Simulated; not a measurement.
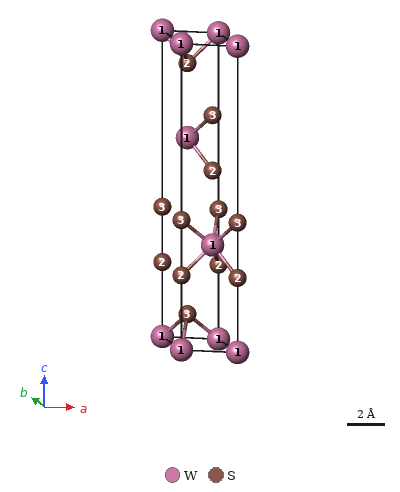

**Figure 1.** The structure (ball-and-stick view of the cell 3 times as large as that of the calculation, set on its symmetry axes, seen slightly off an axis; atoms are numbered from 1 in the order of the input).

**Phonon calculation of WS2**

- system: WS2 (R3m, 3 atoms in the cell)
- method: DFT, r2SCAN, PAW with the program's default frozen-core files, scalar-relativistic; harmonic phonons by finite displacements, no spin polarisation

The structure derives from an entry of the Crystallography Open Database. It belongs to a series of runs on one base structure; here: zone-centre phonons by PAW under 10 GPa. Figures and captions count atoms from 1; the log counts them from 0 in places.

### Input
```yaml
crystal:
  lattice:
    - [1.55956019547, 0.90041249867, 5.75946150668]
    - [-1.55956019547, 0.90041249867, 5.75946150668]
    - [0.0, -1.80082499734, 5.75946150668]
  atoms:
    - { symbol: W, position: [-0.000620092594, -0.000620092594, -0.000620092594] }
    - { symbol: S, position: [0.756275867042, 0.756275867042, 0.756275867042] }
    - { symbol: S, position: [0.575644225553, 0.575644225553, 0.575644225553] }
kpoints:
  mp_grid: { grid: [8, 8, 8] }
scf:
  occupations: { method: fixed }
hamiltonian:
  xc: r2scan
  pseudopotentials: { kind: paw }
phonons:
  supercell: [1, 1, 1]
```

Run on 1 thread of AMD EPYC (Zen 5), 176 GiB of memory available, shared host.

Launch command:
```bash
dft run input.yaml --threads 1 --pin off --max-ram 3072MiB --backend cpu --events-out ev --progress --plain --runs-dir out
```

### Log
```
Engine: dft, x86_64-unknown-linux-gnu
Pseudopotentials: kind: paw
Pseudopotential: W, paw, valence charge 14, recommended cutoff 500 eV (meta_gga), W.paw
Pseudopotential: S, paw, valence charge 6, recommended cutoff 500 eV (meta_gga), S.paw
Functional definition: r2SCAN
  parameter k0 = 0.174
  parameter k1 = 0.065
  parameter a1 = 4.9479
  exchange = r2scan_x(k0 = k0, k1 = k1, a1 = a1)
  correlation = r2scan_c
Crystal: 3 atoms, lattice volume = 48.526 Å³
Basis set: ecut = 500 eV, 1221 PW (Γ), exchange–correlation on 225×225×225 points (125 copies of the dense FFT grid, shifted against one another)
Bands: 17, of which v1, the nominal top of the filled ones, is band 13 counted from 1 (12 counted from 0)
Symmetry: 6 space group operations
k-points: 65 of 512 (time reversal used)
Non-local potential: W, projectors of the file, l = 0: 3, l = 1: 2, l = 2: 2, l = 3: 1
Non-local potential: S, projectors of the file, l = 0: 2, l = 1: 2, l = 2: 2
PAW form: soft (Blöchl's): semilocal exchange-correlation on the pseudo side does not see the compensation charge
PAW frozen core: W, regenerated for the run's functional (the file was generated under x = pbe(κ = 0.804, μ = 0.2195149727645171), c = pbe(β = 0.06672455060314922))
PAW frozen core: S, regenerated for the run's functional (the file was generated under x = pbe(κ = 0.804, μ = 0.2195149727645171), c = pbe(β = 0.06672455060314922))
PAW one-centre angular grid: W, 590 points (default); XC on 160 Gauss nodes
PAW one-centre angular grid: S, 302 points (default); XC on 160 Gauss nodes
Initial density: superposition of atomic densities (neutral atoms: chi_scale 0, normalization atom), corrected by the library's trained network
Initial wavefunctions: pseudopotential atomic-orbital guess
Functional: x = r2scan, c = r2scan; τ floored in thin density (d = 2e-4 eV/Å³)
SCF iter   1: F=—  HF=-12211.373778 eV  |F-HF|=—  |Δ(HF+E_count)|=         —  Δρ=8.34e-3  dr2=2.04e-2  dr2_τ=9.01e-2  ethr=1.77e-3  ⟨swp⟩=5.0  Hψ=5483  notcnv=0  defer=108
preconditioner: auto → none  [insulator: Δε(μ)=0.913 eV  Ē_g=9.570 eV  n_scr=16 (ndim 8)  ℏωp=22.6 eV  f_vac=0.003  ε∞_Penn≈6.6]
SCF iter   2: F=—  HF=-12211.451733 eV  |F-HF|=—  |Δ(HF+E_count)|=   7.80e-2  Δρ=4.82e-3  dr2=5.90e-3  dr2_τ=8.17e-4  ethr=7.84e-5  ⟨swp⟩=2.1  Hψ=2348  notcnv=0  defer=128
SCF iter   3: F=—  HF=-12211.455170 eV  |F-HF|=—  |Δ(HF+E_count)|=   3.44e-3  Δρ=2.90e-3  dr2=5.85e-3  dr2_τ=5.35e-4  ethr=2.27e-5  ⟨swp⟩=2.8  Hψ=1863  notcnv=0  defer=130
SCF iter   4: F=—  HF=-12211.455640 eV  |F-HF|=—  |Δ(HF+E_count)|=   4.70e-4  Δρ=1.82e-3  dr2=3.05e-3  dr2_τ=1.21e-4  ethr=2.25e-5  ⟨swp⟩=2.5  Hψ=1733  notcnv=0  defer=130
SCF iter   5: F=—  HF=-12211.455640 eV  |F-HF|=—  |Δ(HF+E_count)|=   1.88e-7  Δρ=7.32e-4  dr2=4.98e-4  dr2_τ=5.65e-6  ethr=1.17e-5  ⟨swp⟩=2.0  Hψ=1245  notcnv=0  defer=130
SCF iter   6: F=—  HF=-12211.455656 eV  |F-HF|=—  |Δ(HF+E_count)|=   1.67e-5  Δρ=1.90e-4  dr2=3.21e-5  dr2_τ=6.43e-7  ethr=1.92e-6  ⟨swp⟩=2.6  Hψ=1489  notcnv=0  defer=115
SCF iter   7: F=—  HF=-12211.455657 eV  |F-HF|=—  |Δ(HF+E_count)|=   8.56e-7  Δρ=5.05e-5  dr2=8.39e-7  dr2_τ=4.59e-8  ethr=1.23e-7  ⟨swp⟩=2.4  Hψ=1593  notcnv=0
SCF iter   8: F=—  HF=-12211.455615 eV  |F-HF|=—  |Δ(HF+E_count)|=   4.24e-5  Δρ=1.28e-5  dr2=3.22e-8  dr2_τ=3.31e-9  ethr=3.23e-9  ⟨swp⟩=2.0  Hψ=1822  notcnv=0
SCF iter   9: F=—  HF=-12211.455615 eV  |F-HF|=—  |Δ(HF+E_count)|=   4.02e-8  Δρ=8.97e-7  dr2=5.03e-10  dr2_τ=6.53e-11  ethr=1.24e-10  ⟨swp⟩=2.4  Hψ=1918  notcnv=0
SCF iter  10: F=-12211.455615 eV  HF=-12211.455615 eV  |F-HF|=5.46e-12  |Δ(HF+E_count)|=  1.46e-11  Δρ=1.69e-7  dr2=9.03e-12  dr2_τ=2.20e-12  ethr=1.00e-12  ⟨swp⟩=7.8  Hψ=6080  notcnv=0
SCF 1 converged in 10 iterations: F = -12211.455615 eV  dr2 = 9.03e-12
  greatest PAW one-centre occupation: 0.999 electrons in one spin orbital (limit 2), on the W atom at site 0 (counted from 0), in its partial waves of l = 0
Initial density: handed on by an earlier stage of this run
Initial wavefunctions: those handed on with the density
iter 1 solved again at ethr=1.00e-12 eV; its pass at ethr=3.10e-3 eV (dr2=1.10e-11 eV) is discarded
SCF iter   1: F=—  HF=-12211.455615 eV  |F-HF|=—  |Δ(HF+E_count)|=         —  Δρ=1.68e-7  dr2=9.03e-12  dr2_τ=2.21e-12  ethr=1.00e-12  ⟨swp⟩=2.5  Hψ=5640  notcnv=0
preconditioner: auto → none  [insulator: Δε(μ)=0.917 eV  Ē_g=9.584 eV  n_scr=16 (ndim 8)  ℏωp=22.6 eV  f_vac=0.002  ε∞_Penn≈6.6]
SCF iter   2: F=-12211.455615 eV  HF=-12211.455615 eV  |F-HF|=0.00e0  |Δ(HF+E_count)|=  5.46e-12  Δρ=9.45e-8  dr2=5.59e-12  dr2_τ=4.74e-13  ethr=1.00e-12  ⟨swp⟩=4.0  Hψ=3533  notcnv=0
SCF 2 converged in 2 iterations: F = -12211.455615 eV  dr2 = 5.59e-12
Symmetry: 2 space group operations
k-points: 150 of 512 (time reversal used)
iter 1 solved again at ethr=1.92e-8 eV; its pass at ethr=3.10e-3 eV (dr2=5.00e-6 eV) is discarded
SCF iter   1: F=—  HF=-12211.455613 eV  |F-HF|=—  |Δ(HF+E_count)|=         —  Δρ=1.08e-4  dr2=5.56e-6  dr2_τ=6.39e-7  ethr=1.92e-8  ⟨swp⟩=3.0  Hψ=13508  notcnv=0  defer=261
preconditioner: auto → none  [insulator: Δε(μ)=0.917 eV  Ē_g=9.587 eV  n_scr=16 (ndim 8)  ℏωp=22.6 eV  f_vac=0.002  ε∞_Penn≈6.6]
SCF iter   2: F=—  HF=-12211.455611 eV  |F-HF|=—  |Δ(HF+E_count)|=   1.76e-6  Δρ=5.54e-5  dr2=2.42e-6  dr2_τ=1.26e-7  ethr=1.92e-8  ⟨swp⟩=2.0  Hψ=3759  notcnv=0  defer=156
SCF iter   3: F=—  HF=-12211.455567 eV  |F-HF|=—  |Δ(HF+E_count)|=   4.44e-5  Δρ=3.09e-5  dr2=7.20e-7  dr2_τ=4.26e-8  ethr=9.29e-9  ⟨swp⟩=2.0  Hψ=3691  notcnv=0  defer=113
SCF iter   4: F=—  HF=-12211.455567 eV  |F-HF|=—  |Δ(HF+E_count)|=   5.66e-8  Δρ=1.45e-5  dr2=1.38e-7  dr2_τ=5.90e-9  ethr=2.77e-9  ⟨swp⟩=2.5  Hψ=3375  notcnv=0  defer=113
SCF iter   5: F=—  HF=-12211.455567 eV  |F-HF|=—  |Δ(HF+E_count)|=   6.04e-9  Δρ=6.56e-6  dr2=2.13e-8  dr2_τ=2.21e-9  ethr=5.31e-10  ⟨swp⟩=2.0  Hψ=3441  notcnv=0  defer=113
SCF iter   6: F=—  HF=-12211.455567 eV  |F-HF|=—  |Δ(HF+E_count)|=   3.52e-9  Δρ=2.28e-6  dr2=9.58e-10  dr2_τ=1.19e-10  ethr=8.19e-11  ⟨swp⟩=2.6  Hψ=3836  notcnv=0  defer=113
SCF iter   7: F=—  HF=-12211.455567 eV  |F-HF|=—  |Δ(HF+E_count)|=   1.06e-9  Δρ=4.82e-7  dr2=5.41e-11  dr2_τ=7.29e-12  ethr=3.69e-12  ⟨swp⟩=2.2  Hψ=4345  notcnv=0  defer=113
SCF iter   8: F=-12211.455567 eV  HF=-12211.455567 eV  |F-HF|=3.64e-12  |Δ(HF+E_count)|=  5.28e-11  Δρ=8.65e-8  dr2=1.83e-12  dr2_τ=1.83e-13  ethr=1.00e-12  ⟨swp⟩=6.0  Hψ=13582  notcnv=0
SCF 3 converged in 8 iterations: F = -12211.455567 eV  dr2 = 1.83e-12
iter 1 solved again at ethr=1.70e-12 eV; its pass at ethr=3.10e-3 eV (dr2=4.41e-10 eV) is discarded
SCF iter   1: F=—  HF=-12211.455570 eV  |F-HF|=—  |Δ(HF+E_count)|=         —  Δρ=1.20e-6  dr2=3.32e-10  dr2_τ=2.46e-9  ethr=1.70e-12  ⟨swp⟩=3.5  Hψ=14378  notcnv=0  defer=158
preconditioner: auto → none  [insulator: Δε(μ)=0.915 eV  Ē_g=9.582 eV  n_scr=16 (ndim 8)  ℏωp=22.6 eV  f_vac=0.002  ε∞_Penn≈6.6]
SCF iter   2: F=—  HF=-12211.455570 eV  |F-HF|=—  |Δ(HF+E_count)|=  6.69e-10  Δρ=6.27e-7  dr2=1.29e-10  dr2_τ=1.80e-11  ethr=1.28e-12  ⟨swp⟩=2.0  Hψ=3900  notcnv=0  defer=158
SCF iter   3: F=—  HF=-12211.455570 eV  |F-HF|=—  |Δ(HF+E_count)|=  4.73e-11  Δρ=4.46e-7  dr2=2.17e-10  dr2_τ=1.10e-11  ethr=1.00e-12  ⟨swp⟩=2.0  Hψ=3538  notcnv=0  defer=158
SCF iter   4: F=—  HF=-12211.455570 eV  |F-HF|=—  |Δ(HF+E_count)|=  2.55e-11  Δρ=1.41e-7  dr2=9.98e-12  dr2_τ=8.62e-13  ethr=1.00e-12  ⟨swp⟩=2.1  Hψ=3195  notcnv=0  defer=158
SCF iter   5: F=-12211.455570 eV  HF=-12211.455570 eV  |F-HF|=1.82e-12  |Δ(HF+E_count)|=  3.64e-12  Δρ=6.51e-8  dr2=1.46e-12  dr2_τ=1.63e-13  ethr=1.00e-12  ⟨swp⟩=6.2  Hψ=11207  notcnv=0
SCF 4 converged in 5 iterations: F = -12211.455570 eV  dr2 = 1.46e-12
iter 1 solved again at ethr=1.89e-8 eV; its pass at ethr=3.10e-3 eV (dr2=4.91e-6 eV) is discarded
SCF iter   1: F=—  HF=-12211.455615 eV  |F-HF|=—  |Δ(HF+E_count)|=         —  Δρ=1.07e-4  dr2=5.47e-6  dr2_τ=6.32e-7  ethr=1.89e-8  ⟨swp⟩=3.0  Hψ=13537  notcnv=0  defer=267
preconditioner: auto → none  [insulator: Δε(μ)=0.914 eV  Ē_g=9.581 eV  n_scr=16 (ndim 8)  ℏωp=22.6 eV  f_vac=0.002  ε∞_Penn≈6.6]
SCF iter   2: F=—  HF=-12211.455615 eV  |F-HF|=—  |Δ(HF+E_count)|=   4.18e-7  Δρ=5.44e-5  dr2=2.39e-6  dr2_τ=1.24e-7  ethr=1.89e-8  ⟨swp⟩=2.0  Hψ=3740  notcnv=0  defer=156
SCF iter   3: F=—  HF=-12211.455569 eV  |F-HF|=—  |Δ(HF+E_count)|=   4.57e-5  Δρ=3.06e-5  dr2=6.99e-7  dr2_τ=4.18e-8  ethr=9.21e-9  ⟨swp⟩=2.0  Hψ=3684  notcnv=0  defer=112
SCF iter   4: F=—  HF=-12211.455569 eV  |F-HF|=—  |Δ(HF+E_count)|=   4.93e-8  Δρ=1.49e-5  dr2=1.52e-7  dr2_τ=6.38e-9  ethr=2.69e-9  ⟨swp⟩=2.4  Hψ=3248  notcnv=0  defer=112
SCF iter   5: F=—  HF=-12211.455569 eV  |F-HF|=—  |Δ(HF+E_count)|=   9.42e-9  Δρ=6.57e-6  dr2=1.86e-8  dr2_τ=2.06e-9  ethr=5.83e-10  ⟨swp⟩=2.0  Hψ=3402  notcnv=0  defer=112
SCF iter   6: F=—  HF=-12211.455569 eV  |F-HF|=—  |Δ(HF+E_count)|=   4.54e-9  Δρ=2.26e-6  dr2=8.87e-10  dr2_τ=1.20e-10  ethr=7.15e-11  ⟨swp⟩=2.5  Hψ=3864  notcnv=0  defer=112
SCF iter   7: F=—  HF=-12211.455569 eV  |F-HF|=—  |Δ(HF+E_count)|=   1.13e-9  Δρ=4.85e-7  dr2=5.24e-11  dr2_τ=7.55e-12  ethr=3.41e-12  ⟨swp⟩=2.3  Hψ=4338  notcnv=0  defer=112
SCF iter   8: F=-12211.455569 eV  HF=-12211.455569 eV  |F-HF|=1.27e-11  |Δ(HF+E_count)|=  4.00e-11  Δρ=8.78e-8  dr2=1.85e-12  dr2_τ=1.84e-13  ethr=1.00e-12  ⟨swp⟩=6.0  Hψ=13568  notcnv=0
SCF 5 converged in 8 iterations: F = -12211.455569 eV  dr2 = 1.85e-12
iter 1 solved again at ethr=1.14e-12 eV; its pass at ethr=3.10e-3 eV (dr2=2.96e-10 eV) is discarded
SCF iter   1: F=—  HF=-12211.455566 eV  |F-HF|=—  |Δ(HF+E_count)|=         —  Δρ=1.08e-6  dr2=2.56e-10  dr2_τ=2.26e-9  ethr=1.14e-12  ⟨swp⟩=3.4  Hψ=14444  notcnv=0  defer=157
preconditioner: auto → none  [insulator: Δε(μ)=0.916 eV  Ē_g=9.588 eV  n_scr=16 (ndim 8)  ℏωp=22.6 eV  f_vac=0.002  ε∞_Penn≈6.6]
SCF iter   2: F=—  HF=-12211.455566 eV  |F-HF|=—  |Δ(HF+E_count)|=  6.46e-10  Δρ=5.50e-7  dr2=9.44e-11  dr2_τ=1.58e-11  ethr=1.00e-12  ⟨swp⟩=2.0  Hψ=3899  notcnv=0  defer=157
SCF iter   3: F=—  HF=-12211.455566 eV  |F-HF|=—  |Δ(HF+E_count)|=  6.00e-11  Δρ=4.26e-7  dr2=2.18e-10  dr2_τ=1.12e-11  ethr=1.00e-12  ⟨swp⟩=2.0  Hψ=3455  notcnv=0  defer=157  recentre
SCF iter   4: F=-12211.455566 eV  HF=-12211.455566 eV  |F-HF|=5.46e-12  |Δ(HF+E_count)|=  2.73e-11  Δρ=1.23e-7  dr2=4.66e-12  dr2_τ=6.74e-13  ethr=1.00e-12  ⟨swp⟩=5.7  Hψ=13397  notcnv=0
SCF 6 converged in 4 iterations: F = -12211.455566 eV  dr2 = 4.66e-12
iter 1 solved again at ethr=3.82e-8 eV; its pass at ethr=3.10e-3 eV (dr2=9.93e-6 eV) is discarded
SCF iter   1: F=—  HF=-12211.455574 eV  |F-HF|=—  |Δ(HF+E_count)|=         —  Δρ=1.52e-4  dr2=1.33e-5  dr2_τ=1.27e-6  ethr=3.82e-8  ⟨swp⟩=3.1  Hψ=14452  notcnv=0  defer=300
preconditioner: auto → none  [insulator: Δε(μ)=0.915 eV  Ē_g=9.585 eV  n_scr=16 (ndim 8)  ℏωp=22.6 eV  f_vac=0.002  ε∞_Penn≈6.6]
SCF iter   2: F=—  HF=-12211.455575 eV  |F-HF|=—  |Δ(HF+E_count)|=   6.13e-7  Δρ=9.02e-5  dr2=8.34e-6  dr2_τ=4.17e-7  ethr=3.82e-8  ⟨swp⟩=2.0  Hψ=3787  notcnv=0  defer=166
SCF iter   3: F=—  HF=-12211.455574 eV  |F-HF|=—  |Δ(HF+E_count)|=   5.76e-7  Δρ=4.89e-5  dr2=8.05e-7  dr2_τ=5.68e-8  ethr=3.21e-8  ⟨swp⟩=2.0  Hψ=3530  notcnv=0  defer=128
SCF iter   4: F=—  HF=-12211.455528 eV  |F-HF|=—  |Δ(HF+E_count)|=   4.63e-5  Δρ=1.56e-5  dr2=5.13e-8  dr2_τ=3.64e-9  ethr=3.09e-9  ⟨swp⟩=2.7  Hψ=3838  notcnv=0
SCF iter   5: F=—  HF=-12211.455528 eV  |F-HF|=—  |Δ(HF+E_count)|=   2.90e-8  Δρ=3.33e-6  dr2=2.32e-9  dr2_τ=3.67e-10  ethr=1.97e-10  ⟨swp⟩=2.7  Hψ=4284  notcnv=0
SCF iter   6: F=—  HF=-12211.455528 eV  |F-HF|=—  |Δ(HF+E_count)|=   2.84e-9  Δρ=2.00e-6  dr2=6.23e-9  dr2_τ=3.31e-10  ethr=8.92e-12  ⟨swp⟩=2.2  Hψ=4556  notcnv=0
SCF iter   7: F=—  HF=-12211.455528 eV  |F-HF|=—  |Δ(HF+E_count)|=  9.46e-10  Δρ=4.32e-7  dr2=1.19e-10  dr2_τ=1.32e-11  ethr=8.92e-12  ⟨swp⟩=2.0  Hψ=3596  notcnv=0
SCF iter   8: F=-12211.455528 eV  HF=-12211.455528 eV  |F-HF|=0.00e0  |Δ(HF+E_count)|=  1.27e-11  Δρ=1.03e-7  dr2=2.99e-12  dr2_τ=2.82e-13  ethr=1.00e-12  ⟨swp⟩=5.4  Hψ=13679  notcnv=0
SCF 7 converged in 8 iterations: F = -12211.455528 eV  dr2 = 2.99e-12
iter 1 solved again at ethr=2.88e-12 eV; its pass at ethr=3.10e-3 eV (dr2=7.49e-10 eV) is discarded
SCF iter   1: F=—  HF=-12211.455528 eV  |F-HF|=—  |Δ(HF+E_count)|=         —  Δρ=2.11e-6  dr2=8.32e-10  dr2_τ=8.94e-8  ethr=2.88e-12  ⟨swp⟩=3.2  Hψ=14789  notcnv=0  defer=159
preconditioner: auto → none  [insulator: Δε(μ)=0.914 eV  Ē_g=9.584 eV  n_scr=16 (ndim 8)  ℏωp=22.6 eV  f_vac=0.002  ε∞_Penn≈6.6]
SCF iter   2: F=—  HF=-12211.455528 eV  |F-HF|=—  |Δ(HF+E_count)|=   1.72e-8  Δρ=1.44e-6  dr2=1.41e-9  dr2_τ=1.86e-10  ethr=2.88e-12  ⟨swp⟩=3.1  Hψ=5122  notcnv=0  defer=159
SCF iter   3: F=—  HF=-12211.455528 eV  |F-HF|=—  |Δ(HF+E_count)|=  1.20e-10  Δρ=1.00e-6  dr2=2.90e-10  dr2_τ=3.87e-11  ethr=2.88e-12  ⟨swp⟩=2.0  Hψ=3592  notcnv=0  defer=159
SCF iter   4: F=—  HF=-12211.455528 eV  |F-HF|=—  |Δ(HF+E_count)|=  4.91e-11  Δρ=4.65e-7  dr2=2.84e-11  dr2_τ=1.33e-11  ethr=1.12e-12  ⟨swp⟩=2.4  Hψ=3727  notcnv=0  defer=159
SCF iter   5: F=-12211.455528 eV  HF=-12211.455528 eV  |F-HF|=7.28e-12  |Δ(HF+E_count)|=  1.64e-11  Δρ=1.31e-7  dr2=5.26e-12  dr2_τ=8.66e-13  ethr=1.00e-12  ⟨swp⟩=5.9  Hψ=13117  notcnv=0
SCF 8 converged in 5 iterations: F = -12211.455528 eV  dr2 = 5.26e-12
SCF converged after 2 iterations
Free energy (F): -12211.455615 eV
Harris-Foulkes:  -12211.455615 eV  (|F-HF|=0.00e0)
Internal energy: -12211.455615 eV  (E = F + TS)
E sigma→0 (E₀):  -12211.455615 eV
Fermi energy:    13.595959 eV
--- Per-component energies (eV) ---
  E_band       = -166.260293
  E_kinetic    = 671.426040
  E_local      = -1492.286242  (includes V_loc(G=0)·N_el)
  E_nonlocal   = 58.118817
  E_hartree    = 585.318054
  E_xc         = -435.228521
  E_vxc        = -452.544079  (∫ρ·V_xc dr)
  E_paw        = -9812.455014  (= ΣΔE_a)
  E_vpaw       = -143.852355  (= ΣTr[D̂ρ^β])
  E_aug_tail   = -0.000047  (compensation charges beyond the density's cutoff)
  E_vtau       = 22.241389  (kinetic-family band-sum trace: ∫τ·v_τ [+ j·A + Jᵃ·Aᵃ] dr)
  E_ewald      = -1785.541219
  E_core_change = -0.807482  (= ΣΔE_core)
  E_smearing   = -0.000000  (= −TS)
  E_closure    = -0.000000  (closes the sum)
  Σ components = -12211.455615   (vs F -12211.455615, Δ=0.00e0)
--- Forces (eV/Å), atoms counted from 1 ---
  atom   1  W      0.00000000    -0.00000000     0.00011517
  atom   2  S     -0.00000000     0.00000000     0.00093827
  atom   3  S     -0.00000000     0.00000000    -0.00105273
  max |Σ_I F_I| component: 7.17e-7 eV/Å
--- Band table (eV; the first three rows and the last of 65) ---
  k-point 0: bands = ["-63.2033", "-26.9045", "-26.6729", "-26.6729", "-3.5388", "-1.0291", "4.7174", "9.5131", "9.5131", "10.7887", "10.7887", "11.8237", "12.2602", "15.6221", "15.6221", "16.0806", "16.0806"]
  k-point 1: bands = ["-63.1997", "-26.8920", "-26.7397", "-26.6882", "-3.2457", "-0.9670", "5.0741", "8.8529", "9.7968", "10.0016", "10.3590", "11.7753", "12.2307", "15.3140", "15.8135", "15.8215", "16.1327"]
  k-point 2: bands = ["-63.1907", "-26.8981", "-26.8615", "-26.7250", "-2.4589", "-0.7984", "5.8458", "7.6532", "8.6896", "9.5643", "10.5012", "11.3236", "11.5463", "14.7961", "15.5702", "16.6047", "16.8074"]
  k-point 64: bands = ["-63.2033", "-26.9048", "-26.6729", "-26.6729", "-3.0291", "-1.9644", "6.5230", "8.7520", "9.4679", "9.4679", "10.8816", "10.8816", "13.5960", "15.6873", "15.6873", "15.9032", "15.9032"]
--- Phonons: 6 displaced members + reference (amplitude 0.0025 Å, Σ member SCF iterations 38) ---
  symmetry images taken by strict's conditions (phonons.symmetry_images: auto; settled by no image being taken that strict refuses)
  ASR residual: 1.751e-4 → 0.000e0 eV/Å²; symmetrization residual: 1.666e-4 eV/Å²
  largest component of a force at the reference: 1.1e-3 eV/Å
  ASR residual per site (eV/Å²): 1.75e-4 6.86e-5 1.55e-4
  Γ frequencies (cm⁻¹): 0.00 0.00 0.00 316.40 316.40 368.83 368.83 450.20 456.40
  density of states and harmonic sums: on the 23×23×23 q-mesh, interpolated from the force constants of a 1×1×1 supercell (no non-analytic term)
  largest difference from the sums on the solved wave vectors: F 4.33e-1 eV, S 6.91e-4 and C_V 2.58e-4 eV/K
  zero-point energy: 0.163196 eV/cell   skipped modes (ω ≤ 0): 36, of them read as no rigid motion or as one in doubt: 33 (5.425e-3 modes/cell left out, lowest 0.00 cm⁻¹)   left out of the sums: 6.30e-4 of the cell's modes: C_V's classical limit lies that fraction below 3 k_B per atom; for a crystal, a wire or a layer, F and S can be off by more, and a phonons.interpolated_qmesh denser along its periods is the remedy for the sampling
```

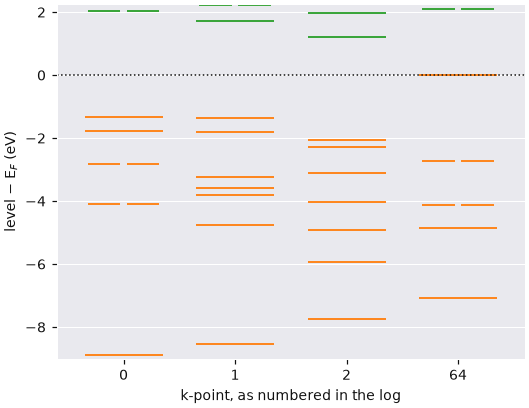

**Figure 2.** Kohn–Sham levels near the Fermi level (dotted) at the few k-points that the log prints; levels within 0.02 eV of each other stand side by side. Among these points the highest filled and lowest empty levels are 1.20 eV apart; the gap on the full mesh, 0.92 eV, has an edge at a point that isn't printed.

### Key numbers

- outcome: converged
- space group (tolerance 0.01 Å): R3m (160)
- electrons treated: 26
- free energy: −12211.4556 eV
- Fermi energy: 13.596 eV
- gap on the k-point mesh: 0.92 eV
- largest force (length of the vector): 0.001 eV/Å
- wall time: 86 s
- peak memory: 1.3 GiB

### Remarks

Spin–orbit coupling is left out, which matters for W.
